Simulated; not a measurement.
Single-point calculation, with input and output: Eu$_{2}$Al$_{3}$Ag

The run: single-point calculation of Eu$_{2}$Al$_{3}$Ag (R-3m, 6 atoms in the cell). Method and program: DFT PBEsol, scalar-relativistic, plane waves, PAW, spin-polarised.

The structure derives from a Materials Project entry. Figures and captions count atoms from 1; the log counts them from 0 in places.

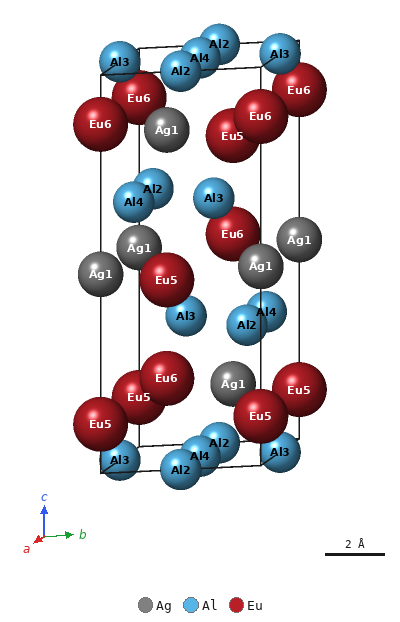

*The structure as given in the input (spheres-only view of the cell 3 times as large as that of the calculation, set on its symmetry axes, seen slightly off an axis; atoms are numbered from 1 in the order of the input). An atom can appear more than once, as a periodic image.*

Input
```yaml
crystal:
  lattice:
    - [2.87733142, 1.66122807, 4.63124263]
    - [-2.87733142, 1.66122807, 4.63124263]
    - [0.0, -3.32245614, 4.63124263]
  atoms:
    - { symbol: Ag, position: [0.5, 0.5, 0.5] }
    - { symbol: Al, position: [0.0, 0.5, 0.5] }
    - { symbol: Al, position: [0.5, 0.5, 0.0] }
    - { symbol: Al, position: [0.5, 0.0, 0.5] }
    - { symbol: Eu, position: [0.123557, 0.123557, 0.123557], spin: 7.0 }
    - { symbol: Eu, position: [0.876443, 0.876443, 0.876443], spin: 7.0 }
basis:
  ecutwfc: 420
kpoints:
  mp_grid: { grid: [6, 6, 6] }
hamiltonian:
  xc: pbesol
scf:
  occupations: { method: gaussian, width: 0.1 }
  lower_state_search: "off"
output:
  forces: true
  stress: true
  eigenvalues: true
  populations: true
  hubbard: { sites: [{ species: Eu, l: f }] }
magnetization:
  spin_polarized: true
```

Run as:
```bash
dft run input.yaml --threads 8 --pin off --max-ram 14336MiB --backend cpu --events-out ev --progress --plain --runs-dir out
```

Log
```
Eu: projections on atomic orbitals take those of the free atom [Kr 4d10] 4f7 5s2 5p6 5d0 6s2, of charge +0.00 (hamiltonian.pseudopotentials.projection_atoms); the dataset's partial waves leave at most 1.0e-3 of an orbital's norm unspanned inside its sphere
Engine: dft, aarch64-unknown-linux-gnu
Pseudopotentials: kind: paw
Pseudopotential: Ag, paw, valence charge 19, recommended cutoff 420 eV (normal), Ag.paw
Pseudopotential: Al, paw, valence charge 3, recommended cutoff 420 eV (normal), Al.paw
Pseudopotential: Eu, paw, valence charge 17, recommended cutoff 420 eV (normal), Eu.paw
Functional definition: PBEsol
  exchange = pbesol_x
  correlation = pbesol_c
Crystal: 6 atoms, lattice volume = 132.821 Å³
Basis set: ecut = 420 eV, 2661 PW (Γ), exchange–correlation on 80×80×80 points (8 copies of the dense FFT grid, shifted against one another)
Bands: 46, of which v1, the nominal top of the filled ones, is band 31 counted from 1 (30 counted from 0)
Symmetry: 12 space group operations
Space group: R-3m (ITA 166), of the structure as read, at distance tolerance 5.1e-5 Å
Magnetic group: BNS 166.97 (UNI 1327), of the structure as read, at distance tolerance 5.1e-5 Å
k-points: 32 of 216
Non-local potential: Ag, projectors of the file, l = 0: 3, l = 1: 2, l = 2: 2, l = 3: 1
Non-local potential: Al, projectors of the file, l = 0: 2, l = 1: 2, l = 2: 1
Non-local potential: Eu, projectors of the file, l = 0: 3, l = 1: 2, l = 2: 2, l = 3: 3
PAW form: soft (Blöchl's): semilocal exchange-correlation on the pseudo side does not see the compensation charge
PAW frozen core: Ag, regenerated for the run's functional, and the local potential with it (the file was generated under x = pbe(κ = 0.804, μ = 0.2195149727645171), c = pbe(β = 0.06672455060314922))
PAW frozen core: Al, regenerated for the run's functional, and the local potential with it (the file was generated under x = pbe(κ = 0.804, μ = 0.2195149727645171), c = pbe(β = 0.06672455060314922))
PAW frozen core: Eu, regenerated for the run's functional, and the local potential with it (the file was generated under x = pbe(κ = 0.804, μ = 0.2195149727645171), c = pbe(β = 0.06672455060314922))
PAW one-centre angular grid: Ag, 590 points (default); XC on 64 Gauss nodes
PAW one-centre angular grid: Al, 110 points (default); XC on 64 Gauss nodes
PAW one-centre angular grid: Eu, 590 points (default); XC on 64 Gauss nodes
Initial density: superposition of atomic densities (chi_scale 0.1, normalization cell)
Starting moments: Σ|m| = 14 μB on 2 of 6 sites
Initial wavefunctions: pseudopotential atomic-orbital guess
Functional: x = pbesol(κ = 0.804, μ = 0.12345679012345678), c = pbesol(β = 0.046)
SCF iter   1: F=—  HF=-26424.871524 eV  |F-HF|=—  |Δ(HF+E_count)|=         —  Δρ=2.46e-1 (↑2.46e-1 ↓1.91e-1)  dr2=1.79e1  dr2_m=5.63e1  M=15.427 μB ∫|m|=15.522 μB  β_m=1.00  ethr=3.10e-3  ⟨swp⟩=7.8  Hψ=11784  notcnv=0
preconditioner: auto → Kerker (q_TF=auto, 2.403 Å⁻¹)  [metal: Δε(μ)=0.008 eV  Ē_g=8.462 eV  σ=0.100 eV  W_gap=0.04  n_scr=26 (ndim 8)  ℏωp=22.8 eV  f_vac=0.000  D(μ)=5.41/eV (n_scr^D=58)]
spin=Collinear: Kerker preconditioning applied to the charge; magnetization (m = ρ↑ − ρ↓) channel mixes plain (no charge-response kernel on spin).
SCF iter   2: F=—  HF=-26410.341691 eV  |F-HF|=—  |Δ(HF+E_count)|=    1.45e1  Δρ=2.18e-2 (↑1.12e-2 ↓2.18e-2)  dr2=1.10e0  dr2_m=1.57e-1  M=14.157 μB ∫|m|=14.314 μB  β_m=0.30  ethr=3.10e-3  ⟨swp⟩=3.9  Hψ=7929  notcnv=0  defer=169
SCF iter   3: F=—  HF=-26418.626931 eV  |F-HF|=—  |Δ(HF+E_count)|=    8.29e0  Δρ=3.84e-2 (↑3.84e-2 ↓1.06e-2)  dr2=1.71e0  dr2_m=6.06e-1  M=14.579 μB ∫|m|=14.681 μB  β_m=1.00  ethr=1.78e-3  ⟨swp⟩=2.0  Hψ=5372  notcnv=0  defer=177
SCF iter   4: F=—  HF=-26422.186117 eV  |F-HF|=—  |Δ(HF+E_count)|=    3.56e0  Δρ=1.20e-2 (↑1.20e-2 ↓6.83e-3)  dr2=4.10e-1  dr2_m=2.59e-2  M=14.154 μB ∫|m|=14.286 μB  β_m=1.00  ethr=1.78e-3  ⟨swp⟩=3.4  Hψ=5925  notcnv=0  defer=180
SCF iter   5: F=—  HF=-26425.322731 eV  |F-HF|=—  |Δ(HF+E_count)|=    3.14e0  Δρ=8.99e-2 (↑8.99e-2 ↓5.94e-3)  dr2=1.02e1  dr2_m=2.54e0  M=12.764 μB ∫|m|=12.904 μB  β_m=0.30  ethr=6.62e-4  ⟨swp⟩=4.0  Hψ=7538  notcnv=0  defer=212
SCF iter   6: F=—  HF=-26426.038439 eV  |F-HF|=—  |Δ(HF+E_count)|=   7.16e-1  Δρ=2.01e-2 (↑2.01e-2 ↓6.57e-3)  dr2=2.36e-1  dr2_m=2.10e-1  M=14.067 μB ∫|m|=14.198 μB  β_m=1.00  ethr=6.62e-4  ⟨swp⟩=3.9  Hψ=6235  notcnv=0  defer=191
SCF iter   7: F=—  HF=-26426.515820 eV  |F-HF|=—  |Δ(HF+E_count)|=   4.77e-1  Δρ=9.57e-3 (↑9.57e-3 ↓1.99e-3)  dr2=1.39e-1  dr2_m=2.15e-2  M=14.025 μB ∫|m|=14.154 μB  β_m=1.00  ethr=3.81e-4  ⟨swp⟩=1.8  Hψ=3696  notcnv=0  defer=166
SCF iter   8: F=—  HF=-26426.931028 eV  |F-HF|=—  |Δ(HF+E_count)|=   4.15e-1  Δρ=2.87e-2 (↑2.87e-2 ↓1.66e-3)  dr2=1.01e0  dr2_m=2.61e-1  M=13.590 μB ∫|m|=13.706 μB  β_m=0.30  ethr=2.24e-4  ⟨swp⟩=3.2  Hψ=5536  notcnv=0  defer=166
SCF iter   9: F=—  HF=-26427.014010 eV  |F-HF|=—  |Δ(HF+E_count)|=   8.30e-2  Δρ=2.31e-3 (↑1.08e-3 ↓2.31e-3)  dr2=4.34e-3  dr2_m=2.91e-3  M=13.889 μB ∫|m|=14.014 μB  β_m=1.00  ethr=2.24e-4  ⟨swp⟩=2.6  Hψ=5384  notcnv=0  defer=179
SCF iter  10: F=—  HF=-26427.082193 eV  |F-HF|=—  |Δ(HF+E_count)|=   6.82e-2  Δρ=2.61e-3 (↑2.61e-3 ↓6.21e-4)  dr2=5.16e-3  dr2_m=3.12e-3  M=13.938 μB ∫|m|=14.064 μB  β_m=1.00  ethr=7.00e-6  ⟨swp⟩=2.0  Hψ=4176  notcnv=0  defer=179
SCF iter  11: F=—  HF=-26427.127739 eV  |F-HF|=—  |Δ(HF+E_count)|=   4.55e-2  Δρ=1.52e-3 (↑1.52e-3 ↓3.26e-4)  dr2=3.90e-3  dr2_m=5.21e-4  M=13.935 μB ∫|m|=14.061 μB  β_m=1.00  ethr=7.00e-6  ⟨swp⟩=2.0  Hψ=4246  notcnv=0  defer=179
SCF iter  12: F=—  HF=-26427.154475 eV  |F-HF|=—  |Δ(HF+E_count)|=   2.67e-2  Δρ=3.04e-3 (↑3.04e-3 ↓2.23e-4)  dr2=1.05e-2  dr2_m=3.07e-3  M=13.884 μB ∫|m|=14.009 μB  β_m=0.30  ethr=6.30e-6  ⟨swp⟩=2.3  Hψ=4438  notcnv=0  defer=179
SCF iter  13: F=—  HF=-26427.166138 eV  |F-HF|=—  |Δ(HF+E_count)|=   1.17e-2  Δρ=2.28e-4 (↑2.28e-4 ↓1.68e-4)  dr2=9.73e-5  dr2_m=2.24e-5  M=13.913 μB ∫|m|=14.038 μB  β_m=1.00  ethr=6.30e-6  ⟨swp⟩=2.0  Hψ=3530  notcnv=0  defer=179
SCF iter  14: F=—  HF=-26427.172705 eV  |F-HF|=—  |Δ(HF+E_count)|=   6.57e-3  Δρ=1.05e-4 (↑1.05e-4 ↓8.31e-5)  dr2=2.80e-6  dr2_m=1.04e-5  M=13.917 μB ∫|m|=14.042 μB  β_m=1.00  ethr=1.57e-7  ⟨swp⟩=2.0  Hψ=4588  notcnv=0  defer=179
SCF iter  15: F=—  HF=-26427.175870 eV  |F-HF|=—  |Δ(HF+E_count)|=   3.16e-3  Δρ=6.01e-5 (↑6.01e-5 ↓4.76e-5)  dr2=3.48e-7  dr2_m=3.42e-6  M=13.917 μB ∫|m|=14.041 μB  β_m=0.30  ethr=4.52e-9  ⟨swp⟩=3.0  Hψ=4981  notcnv=0  defer=179
Mixer restart at iter 15: flushing history
spin-set hold released at iteration 15 (settled: charge residual and site-moment steps within their bounds): the magnetisation degrees of freedom join the quasi-Newton model from the next iteration; the mixer history was flushed
SCF iter  16: F=—  HF=-26427.177593 eV  |F-HF|=—  |Δ(HF+E_count)|=   1.72e-3  Δρ=6.83e-5 (↑5.72e-5 ↓6.83e-5)  dr2=1.49e-5  dr2_m=1.36e-6  M=13.918 μB ∫|m|=14.042 μB  β_m=0.65  ethr=5.61e-10  ⟨swp⟩=3.0  Hψ=6146  notcnv=0  defer=179
SCF iter  17: F=—  HF=-26427.179705 eV  |F-HF|=—  |Δ(HF+E_count)|=   2.11e-3  Δρ=1.93e-3 (↑1.93e-3 ↓1.05e-4)  dr2=4.55e-3  dr2_m=1.18e-3  M=13.895 μB ∫|m|=14.019 μB  β_m=0.38  ethr=5.61e-10  ⟨swp⟩=4.1  Hψ=8267  notcnv=0  defer=179  recentre
SCF iter  18: F=—  HF=-26427.179258 eV  |F-HF|=—  |Δ(HF+E_count)|=   4.47e-4  Δρ=1.38e-4 (↑1.38e-4 ↓5.88e-5)  dr2=8.77e-6  dr2_m=1.16e-5  M=13.916 μB ∫|m|=14.040 μB  β_m=0.69  ethr=5.61e-10  ⟨swp⟩=4.2  Hψ=7801  notcnv=0  defer=179
SCF iter  19: F=—  HF=-26427.179351 eV  |F-HF|=—  |Δ(HF+E_count)|=   9.29e-5  Δρ=1.70e-4 (↑1.70e-4 ↓2.15e-5)  dr2=2.97e-5  dr2_m=1.09e-5  M=13.915 μB ∫|m|=14.039 μB  β_m=0.85  ethr=5.61e-10  ⟨swp⟩=3.0  Hψ=5079  notcnv=0  defer=179
SCF iter  20: F=—  HF=-26427.179351 eV  |F-HF|=—  |Δ(HF+E_count)|=   1.74e-7  Δρ=1.47e-5 (↑1.47e-5 ↓1.39e-6)  dr2=2.64e-7  dr2_m=7.37e-8  M=13.916 μB ∫|m|=14.040 μB  β_m=0.52  ethr=5.61e-10  ⟨swp⟩=2.0  Hψ=4535  notcnv=0  defer=179
SCF iter  21: F=-26427.179351 eV  HF=-26427.179351 eV  |F-HF|=1.57e-9  |Δ(HF+E_count)|=   1.32e-8  Δρ=1.59e-6 (↑1.59e-6 ↓6.46e-7)  dr2=3.80e-9  dr2_m=7.09e-10  M=13.916 μB ∫|m|=14.040 μB  ethr=1.61e-10  ⟨swp⟩=12.6  Hψ=13681  notcnv=0
SCF 1 converged in 21 iterations: F = -26427.179351 eV  dr2 = 3.80e-9
  greatest PAW one-centre occupation: 1.001 electrons in one spin orbital (limit 2), on the Ag atom at site 0 (counted from 0), in its partial waves of l = 0
```

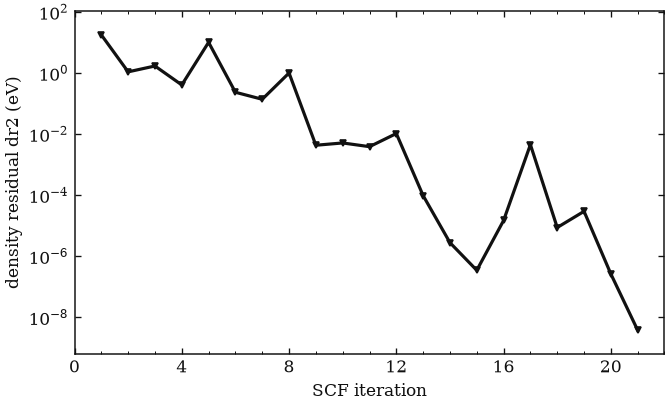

*Convergence of the self-consistent field: density residual dr2 against the SCF iteration.*

The residual falls unevenly and jumps up by a factor of two or more 6 times on the way down.

```
SCF converged after 21 iterations
Magnetization: 13.9164 μB (37.9582 up, 24.0418 down)
Absolute magnetization: 14.0431 μB (∫|ρ↑−ρ↓|, with the PAW one-centre terms)
Spin contamination: 0.1132 ħ² per cell (⟨S²⟩ above its minimum at these occupations)
Per-site moments (μB) at R_I (Å): [(0.0022073838878973696, 1.1755729496590293), (-0.008912604829166218, 1.1755729496590293), (-0.008912604829169668, 1.1755729496590293), (-0.008912604829165631, 1.1755729496590293), (6.763694856128434, 1.3820894123597567), (6.763694856128434, 1.3820894123597567)]
Free energy (F): -26427.179351 eV
Harris-Foulkes:  -26427.179351 eV  (|F-HF|=1.57e-9)
Internal energy: -26427.152913 eV  (E = F + TS)
E sigma→0 (E₀):  -26427.166132 eV
Entropy (-TS):   -0.026438 eV (-4.406 meV/atom)
Fermi energy:    10.824738 eV
--- Per-component energies (eV) ---
  E_band       = -333.121441
  E_kinetic    = 1305.110930
  E_local      = -7666.406985  (includes V_loc(G=0)·N_el)
  E_nonlocal   = 1044.877732
  E_hartree    = 3284.192629
  E_xc         = -657.559427
  E_vxc        = -731.495992  (∫ρ·V_xc dr)
  E_paw        = -17761.825228  (= ΣΔE_a)
  E_vpaw       = -853.588068  (= ΣTr[D̂ρ^β])
  E_aug_tail   = 0.000284  (compensation charges beyond the density's cutoff)
  E_ewald      = -5977.096667
  E_core_change = 1.553818  (= ΣΔE_core)
  E_smearing   = -0.026438  (= −TS)
  E_closure    = -0.000000  (closes the sum)
  Σ components = -26427.179351   (vs F -26427.179351, Δ=0.00e0)
--- Forces (eV/Å), atoms counted from 1 ---
  atom   1  Ag    -0.00000000     0.00000000     0.00000000
  atom   2  Al     0.00000000    -0.00000000     0.00000000
  atom   3  Al     0.00000000     0.00000000    -0.00000000
  atom   4  Al    -0.00000000     0.00000000     0.00000000
  atom   5  Eu     0.00000000     0.00000000    -0.10315071
  atom   6  Eu     0.00000000    -0.00000000     0.10315071
  max |Σ_I F_I| component: 2.78e-17 eV/Å
--- Stress (GPa, compression-positive) ---
       -3.118283       0.000000      -0.000000
        0.000000      -3.118283       0.000000
       -0.000000       0.000000      -3.066978
  P = ⅓ Tr σ = -3.1012 GPa (-31.012 kbar)
--- Band table (eV; the first three rows and the last of 64) ---
  k-point 0 ↑: bands = ["-81.6457", "-45.1543", "-45.1018", "-45.1018", "-30.3934", "-30.3078", "-9.3374", "-9.2603", "-9.2603", "-8.9733", "-8.9733", "-8.9563", "2.5008", "5.4059", "5.4059", "5.7830", "6.0216", "6.0216", "7.9793", "8.8625", "8.8625", "9.0896", "9.0896", "9.1647", "9.6495", "9.7057", "9.7057", "10.3000", "10.3799", "10.3799", "10.3812", "10.5221", "10.5221", "10.5279", "10.5279", "10.5283", "10.5468", "10.5540", "10.5540", "10.5744", "10.5970", "12.8005", "14.0520", "14.0520", "14.5271", "15.3577"]
  k-point 1 ↑: bands = ["-81.6457", "-45.1543", "-45.1018", "-45.1018", "-30.3895", "-30.3117", "-9.3457", "-9.2698", "-9.2652", "-8.9743", "-8.9636", "-8.9465", "2.7019", "5.3595", "5.3770", "5.7924", "5.9868", "6.0055", "7.2232", "8.4825", "8.6106", "8.9298", "9.2495", "9.5840", "9.8924", "9.9001", "10.2801", "10.3514", "10.3792", "10.3907", "10.3921", "10.4725", "10.5118", "10.5157", "10.5465", "10.5485", "10.5610", "10.5721", "10.5923", "10.6553", "10.9426", "13.1828", "13.9682", "13.9775", "14.4579", "14.9035"]
  k-point 2 ↑: bands = ["-81.6457", "-45.1543", "-45.1018", "-45.1018", "-30.3800", "-30.3212", "-9.3614", "-9.2870", "-9.2781", "-8.9729", "-8.9457", "-8.9275", "3.2380", "5.1203", "5.3217", "5.7892", "5.9109", "5.9754", "6.2963", "8.2243", "8.4105", "8.6421", "9.3979", "9.9443", "10.2479", "10.3124", "10.3608", "10.3803", "10.4117", "10.4125", "10.4259", "10.4668", "10.5074", "10.5104", "10.5403", "10.5451", "10.6199", "10.6425", "10.8665", "11.1483", "11.6854", "13.0045", "13.8664", "13.9882", "14.3377", "14.6691"]
  k-point 31 ↓: bands = ["-81.6428", "-45.1528", "-45.0989", "-45.0989", "-27.3584", "-27.3193", "-7.1700", "-7.1121", "-7.1121", "-6.6822", "-6.6405", "-6.6405", "3.8019", "5.3755", "5.6790", "5.6790", "6.0261", "6.0261", "6.0583", "7.7252", "7.7252", "8.6180", "9.9825", "9.9825", "11.4916", "12.2159", "12.2159", "13.6857", "13.6857", "14.5167", "14.5199", "14.5199", "14.7134", "14.8006", "14.8006", "14.8302", "14.8430", "15.0202", "15.1396", "15.1950", "15.1950", "15.3409", "15.4028", "15.4028", "15.5576", "15.5576"]
--- Löwdin populations: 6 sites ---
  site symbol       q [e]    m [muB]
     0     Ag     18.2964    -0.0048
     1     Al      3.0969    -0.0221
     2     Al      3.0969    -0.0221
     3     Al      3.0969    -0.0221
     4     Eu     17.1177     6.9870
     5     Eu     17.1177     6.9870
  spilling = 0.002865 (of n_electrons = 62.000000)
--- Occupation matrices: 2 shells (Löwdin-built; ε = 2.00e-2, provisional) ---
  Eu4 f_4F: site group C3v (3m)
  Eu4 f_4F up     Tr n = 6.7518  λ = 0.959 0.960 0.960 0.960 0.965 0.965 0.981  [7× z3 0.14 (T1 0.43) E(0.57)]
  Eu4 f_4F dn     Tr n = 0.0290  λ = 0.002 0.004 0.004 0.004 0.005 0.005 0.005  [7× z3 0.14 (T1 0.43) E(0.57)]
  Eu5 f_4F: site group C3v (3m)
  Eu5 f_4F up     Tr n = 6.7518  λ = 0.959 0.960 0.960 0.960 0.965 0.965 0.981  [7× z3 0.14 (T1 0.43) E(0.57)]
  Eu5 f_4F dn     Tr n = 0.0290  λ = 0.002 0.004 0.004 0.004 0.005 0.005 0.005  [7× z3 0.14 (T1 0.43) E(0.57)]
  Tr n, λ and their labels are of the run-group-symmetrised matrices; stabiliser: 12 of 24 elements of G0×{1,Θ} (closed), max defect 4.5e-15 at τ = 4.2e-3
```

File populations.tsv
```
# site	symbol	l	j	q_up	q_dn
# orbitals = lowdin
# n_electrons = 62.000000
# spilling = 0.002865
# projection_atom_Eu: [Kr 4d10] 4f7 5s2 5p6 5d0 6s2
0	Ag	0_4S	-	0.985771	0.985462
0	Ag	0_5S	-	0.318056	0.326498
0	Ag	1_4P	-	2.995555	2.994897
0	Ag	2_4D	-	4.846432	4.843769
1	Al	0_3S	-	0.444232	0.460643
1	Al	1_3P	-	1.093130	1.098854
2	Al	0_3S	-	0.444232	0.460643
2	Al	1_3P	-	1.093130	1.098854
3	Al	0_3S	-	0.444232	0.460643
3	Al	1_3P	-	1.093130	1.098854
4	Eu	0_5S	-	0.950831	0.955168
4	Eu	0_6S	-	0.246844	0.211120
4	Eu	1_5P	-	2.978446	2.966393
4	Eu	2_5D	-	1.124416	0.903681
4	Eu	3_4F	-	6.751822	0.028958
5	Eu	0_5S	-	0.950831	0.955168
5	Eu	0_6S	-	0.246844	0.211120
5	Eu	1_5P	-	2.978446	2.966393
5	Eu	2_5D	-	1.124416	0.903681
5	Eu	3_4F	-	6.751822	0.028958
```

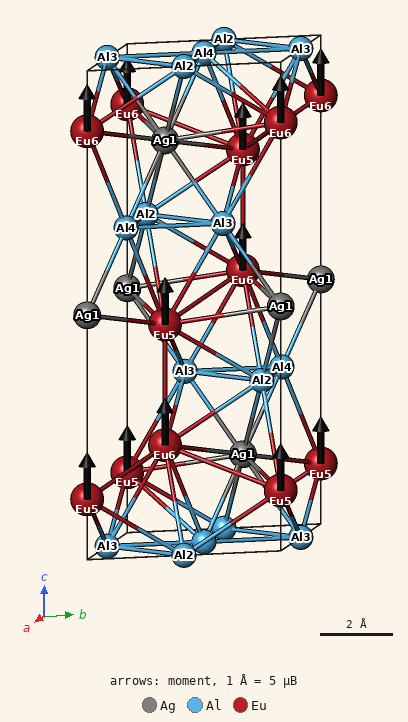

*Magnetic moments of the sites as black arrows (ball-and-stick view of the cell 3 times as large as that of the calculation, set on its symmetry axes, seen slightly off an axis; atoms are numbered from 1 in the order of the input); small moments hardly show. The run is collinear, so the axis drawn is arbitrary.*

Site moments: Eu5, Eu6 (6.76 μB). They are counted near the atoms and needn't add up to the moment of the cell.

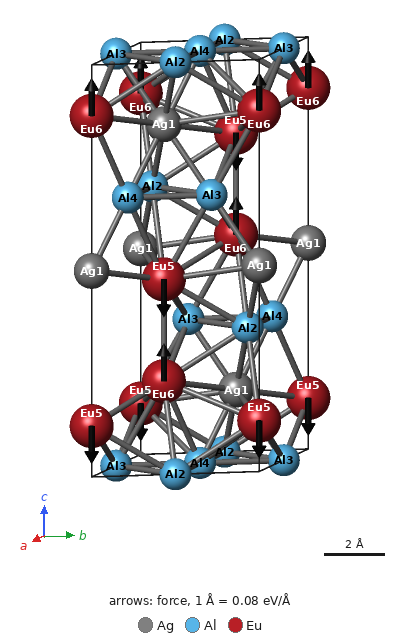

*Forces on the atoms as black arrows (ball-and-stick view of the cell 3 times as large as that of the calculation, set on its symmetry axes, seen slightly off an axis; atoms are numbered from 1 in the order of the input).*

The largest act on Eu5, Eu6 (0.10 eV/Å). The geometry is not a stationary point of this energy.

Results in brief

| quantity | value |
| --- | --- |
| outcome | converged |
| space group (tolerance 0.01 Å) | R-3m (166) |
| electrons treated | 62 |
| free energy | −26427.1794 eV |
| Fermi energy | 10.825 eV |
| gap on the k-point mesh | none (metallic) |
| net moment of the cell | 13.92 μB |
| integrated absolute moment | 14.04 μB |
| pressure | −3.10 GPa |
| largest force (length of the vector) | 0.103 eV/Å |
| hardware | 8 threads of Arm Neoverse V2, 24 GiB of memory available, shared host |
| wall time | 6.9 s (CPU time 47 s) |
| peak memory | 0.83 GiB |

The electronic state found may not be the lowest one.
